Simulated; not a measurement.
## A series of single points on TiMo

System: TiMo (2 atoms in the cell).
Method: Kohn-Sham DFT of a periodic cell, PBEsol, all-electron LAPW, scalar-relativistic, no spin polarisation.

The 5 runs differ only in the geometry, by a strain of the cell at fixed fractional positions. Against run 3, the strain is εxx = η and εyy = η. The structure derives from a Materials Project entry.

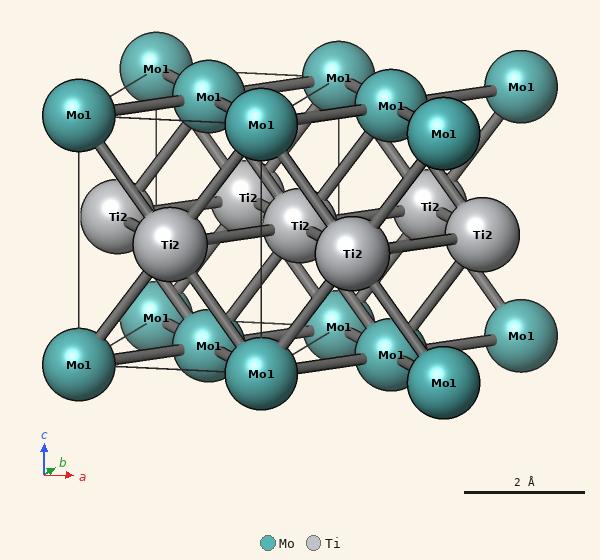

Figure 1. The structure of run 3 (ball-and-stick view of the cell 2 times as large as that of the calculation, set on its symmetry axes, repeated 2 × 1 × 1, seen slightly off an axis; atoms are numbered from 1 in the order of the input).

**Input of run 3**
```yaml
crystal:
  lattice:
    - [1.593572, -2.3604228448, 0.0]
    - [1.593572, 2.3604228448, 0.0]
    - [0.0, 0.0, 4.2507215034]
  atoms:
    - { symbol: Mo, position: [0.0, 0.0, 0.0] }
    - { symbol: Ti, position: [0.5, 0.5, 0.5] }
kpoints:
  mp_grid: { grid: [10, 10, 6] }
scf:
  occupations: { method: fermi_dirac, width: 0.05 }
hamiltonian:
  xc: pbesol
  pseudopotentials: { kind: all_electron, lapw: { basis_error: 0.001 } }
output:
  forces: true
  stress: true
  eigenvalues: true
```

Command:
```bash
dft run input.yaml --threads 1 --pin off --max-ram 3072MiB --backend cpu --events-out ev --progress --plain --runs-dir out
```

Lattice vectors (Å) and fractional positions of run 3:
```
   1.593572   -2.360423    0.000000
   1.593572    2.360423    0.000000
   0.000000    0.000000    4.250722
Mo  0.000000  0.000000  0.000000
Ti  0.500000  0.500000  0.500000
```

Run 2 differs from it as follows:
```diff
-    - [1.593572, -2.3604228448, 0.0]
-    - [1.593572, 2.3604228448, 0.0]
+    - [1.56170056, -2.3132143879, 0.0]
+    - [1.56170056, 2.3132143879, 0.0]
```

**Results, with one run withheld**

```csv
run,strain parameter η (%),"free energy per atom, from the lowest run given (meV)",pressure (GPa)
1,−4.0000,7.50,9.09
2,−2.0000,?,?
3,0.0000,0.00,−6.62
4,2.0000,42.23,−12.48
5,4.0000,109.29,−17.30
```

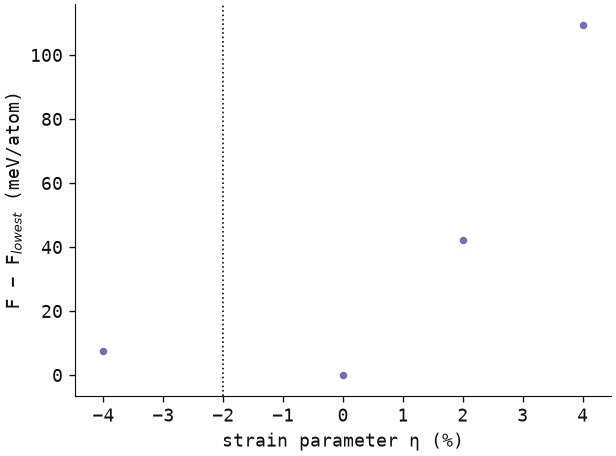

Figure 2. Free energy per atom of the runs given; the dotted line marks run 2.

Fit the runs given and predict run 2.

A quadratic polynomial in the coordinate, fitted to the 4 runs given, misses them by at most 1.27 meV per atom. With x = η − 0.5000, it reads F = 8.2545 + 16.403 x + 3.6001 x² (meV per atom). At run 2 it gives −10.25 meV per atom, and the run itself gives −13.22. The fit has its minimum at η = −1.7781 %. So low a polynomial doesn't follow these energies more closely.

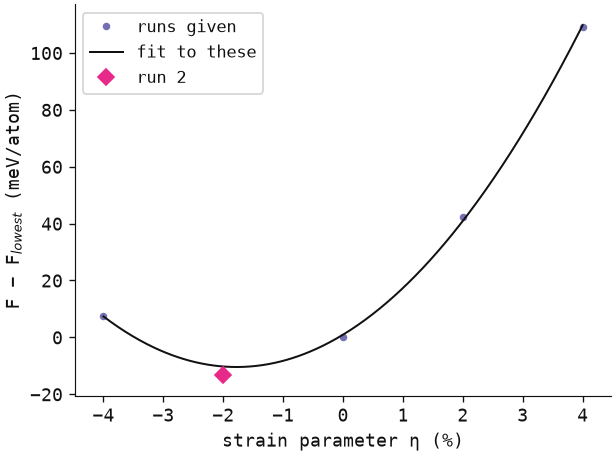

Figure 3. The fit and the withheld run.

**Output, shortened to warnings, some set-up lines, iterations and results (run 2)**
```
Basis set: ecut = 266.52913999879553 eV, 301 PW (Γ), exchange–correlation at level 2
Symmetry: 8 space group operations
k-points: 124 of 600
Initial density: superposition of atomic densities (chi_scale 0.1, normalization cell, long waves kept (reshape's long-wave potential 0.00 eV rms))
[...]
SCF iter   1: F=—  HF=-133328.557893 eV  |F-HF|=—  |Δ(HF+E_count)|=         —  Δρ=8.61e-2  dr2=5.83e0  ethr=1.39e-2  ⟨swp⟩=2.0  Hψ=20119  notcnv=0
SCF iter   2: F=—  HF=-133328.425489 eV  |F-HF|=—  |Δ(HF+E_count)|=   1.32e-1  Δρ=7.98e-2  dr2=5.81e0  ethr=1.39e-2  ⟨swp⟩=2.1  Hψ=9434  notcnv=0
SCF iter   3: F=—  HF=-133327.137501 eV  |F-HF|=—  |Δ(HF+E_count)|=    1.29e0  Δρ=1.94e-2  dr2=8.72e-2  ethr=2.08e-4  ⟨swp⟩=2.0  Hψ=16295  notcnv=0
SCF iter   4: F=—  HF=-133327.082450 eV  |F-HF|=—  |Δ(HF+E_count)|=         —  Δρ=6.33e-3  dr2=1.20e-2  ethr=2.08e-4  ⟨swp⟩=2.0  Hψ=10419  notcnv=0
SCF iter   5: F=—  HF=-133327.091020 eV  |F-HF|=—  |Δ(HF+E_count)|=   8.57e-3  Δρ=6.70e-3  dr2=1.86e-2  ethr=2.85e-5  ⟨swp⟩=2.6  Hψ=10216  notcnv=0
SCF iter   6: F=—  HF=-133327.081264 eV  |F-HF|=—  |Δ(HF+E_count)|=   9.76e-3  Δρ=2.22e-3  dr2=1.53e-3  ethr=2.85e-5  ⟨swp⟩=2.0  Hψ=9857  notcnv=0
SCF iter   7: F=—  HF=-133327.080621 eV  |F-HF|=—  |Δ(HF+E_count)|=   6.43e-4  Δρ=9.63e-4  dr2=6.36e-4  ethr=3.65e-6  ⟨swp⟩=2.0  Hψ=9862  notcnv=0
SCF iter   8: F=—  HF=-133327.080510 eV  |F-HF|=—  |Δ(HF+E_count)|=   1.11e-4  Δρ=2.15e-4  dr2=2.46e-5  ethr=1.51e-6  ⟨swp⟩=2.0  Hψ=9859  notcnv=0
SCF iter   9: F=—  HF=-133327.080505 eV  |F-HF|=—  |Δ(HF+E_count)|=   5.87e-6  Δρ=2.69e-5  dr2=2.38e-7  ethr=5.85e-8  ⟨swp⟩=2.0  Hψ=9860  notcnv=0
SCF iter  10: F=-133327.080504 eV  HF=-133327.080504 eV  |F-HF|=5.91e-8  |Δ(HF+E_count)|=   1.83e-7  Δρ=8.23e-6  dr2=4.11e-8  ethr=5.67e-10  ⟨swp⟩=2.0  Hψ=9864  notcnv=0
SCF 1 converged in 10 iterations: F = -133327.080504 eV  dr2 = 4.11e-8
SCF converged after 10 iterations
Free energy (F): -133327.080504 eV
Harris-Foulkes:  -133327.080504 eV  (|F-HF|=5.91e-8)
Internal energy: -133327.062544 eV  (E = F + TS)
E sigma→0 (E₀):  -133327.071524 eV
Entropy (-TS):   -0.017961 eV (-8.980 meV/atom)
Fermi energy:    19.307930 eV
--- Per-component energies (eV) ---
  E_band       = -4257.926498
  E_kinetic    = 137536.734167
  E_xc         = -4435.047431
  E_electrostatic = -266428.749279  (all electrons and nuclei)
  E_smearing   = -0.017961  (= −TS)
  E_closure    = 0.000000  (closes the sum)
  E_atoms      = -133307.907778  (free atoms, spherical and without spin; not in F)
  Σ components = -133327.080504   (vs F -133327.080504, Δ=0.00e0)
  Basis errors (estimates in eV, not in F): energy 2.2e-4 per atom: plane waves 1.7e-4 (9.3e-5 summed), levels above the bands 2.0e-24, relativity 1.1e-8, radial functions 4.4e-5, core shells 4.5e-7; eigenvalues (radial functions only) 1.4e-6; not estimated: angular momenta, meshes, grids; target …
--- Forces (eV/Å), atoms counted from 1 ---
  atom   1  Mo     0.00000000     0.00000000     0.00000000
  atom   2  Ti     0.00000000     0.00000000     0.00000000
  max |Σ_I F_I| component: 5.92e-31 eV/Å
--- Stress (GPa, compression-positive) ---
        1.639448       0.000000       0.000000
        0.000000      -0.172776       0.000000
        0.000000       0.000000      -0.024736
  P = ⅓ Tr σ = 0.4806 GPa (4.806 kbar)
```

Time and hardware: 5 timed runs behind this (PBEsol single point; inputs of 2 atoms) took 82 s to 2.8 min of wall time each (median 2 min), on one thread of Intel Xeon at 2.5 GHz (Skylake/Cascade Lake). The hosts were shared, and the program was a development build.
